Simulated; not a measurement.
# Al interstitial in AlAs: how the atoms around it move

An Al interstitial in AlAs, a crystal with space group F4̄3m: charge state +3, in a supercell of 55 atoms. The atoms were relaxed with r²SCAN.

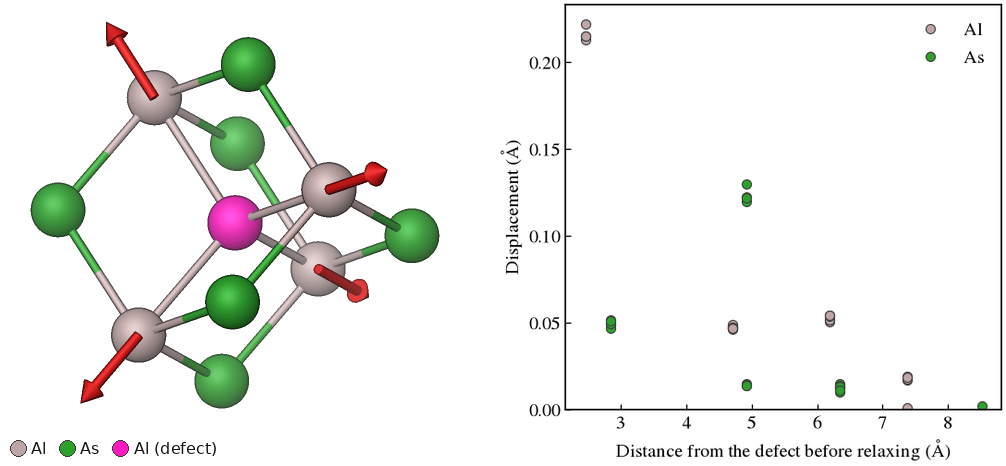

Left: the surroundings of the defect before relaxing, with arrows 7 times as long as the displacements. Right: how far each other atom moves.

The nearest neighbours of the Al atom are four Al. Their distance from it grows from 2.46 to 2.67 Å on average. Six As from farther out come as near as that, 2.79 Å away. The largest displacement of another atom is 0.22 Å; beyond 6.0 Å, half the shortest distance between a defect and its periodic image, no atom moves by more than 0.06 Å.

The run (relaxation of atoms, r2SCAN, Al28As27, 55 atoms, charge +3, k-mesh 2×2×2, cutoff 500 eV) took 6.2 min on 4 threads of Arm Neoverse V2, shared host.
